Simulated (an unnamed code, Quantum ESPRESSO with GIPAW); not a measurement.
# ¹⁷O MAS NMR of B₂O₃ at two fields

B₂O₃ in the orthorhombic space group Cmc2₁. The magnetic shielding tensors come from a GIPAW calculation (PBEsol, Quantum ESPRESSO), after the atoms had been relaxed in the given cell. The field gradients at the nuclei come from a PBEsol calculation by the unnamed code on the same atoms. ¹⁷O has spin 5/2. Drawn is its central transition under fast spinning, to second order in the quadrupolar coupling, with 8.3 ppm of broadening; dotted lines mark the isotropic shifts.

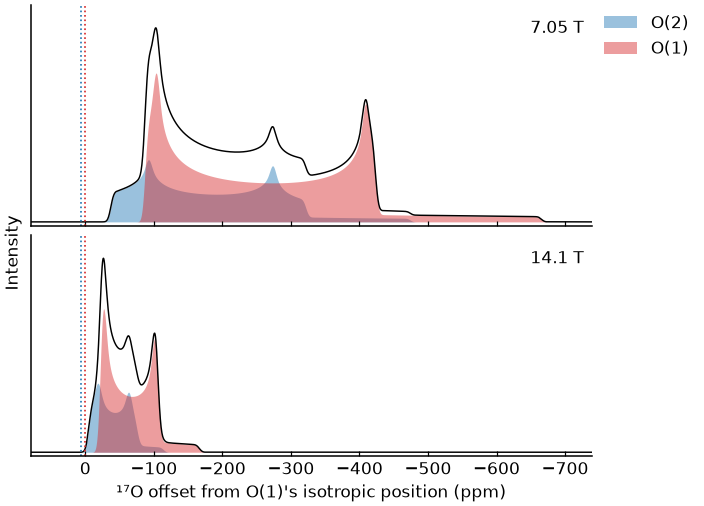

```
site                     neighbours  atoms in the computed cell  offset (ppm)  C_Q (MHz)     η
O(2)  the bridge B–O–B (angle 138°)                           2           6.2       7.26  0.20
O(1)      three B at 1.50 to 1.51 Å                           4           0.0       8.57  0.04
```

The steps and horns of the line aren't separate sites; they belong to crystallites turned differently against the field. The second-order effect pulls the line to the right of its isotropic position, the centre of gravity of O(1) by 266.3 ppm at 7.05 T and by 66.6 ppm at 14.1 T. In ppm it falls with the square of the field, so the line also narrows by the same factor, 4.0.

Measured cost of this study's runs, whether or not they are used above (PBEsol, B2O3, 10 atoms, k-mesh 4×4×4), on shared hosts:

| program | run | cutoff | hardware | wall time |
| --- | --- | --- | --- | --- |
| unnamed code | SCF and fields at the nuclei | 420 eV | 4 threads of Arm Neoverse V1 | 1.7 s |

Each time is that of one step. Some steps read the files of earlier runs, which need not all be listed here.

[This study's Quantum ESPRESSO runs used a patched development version (8.0dev).]
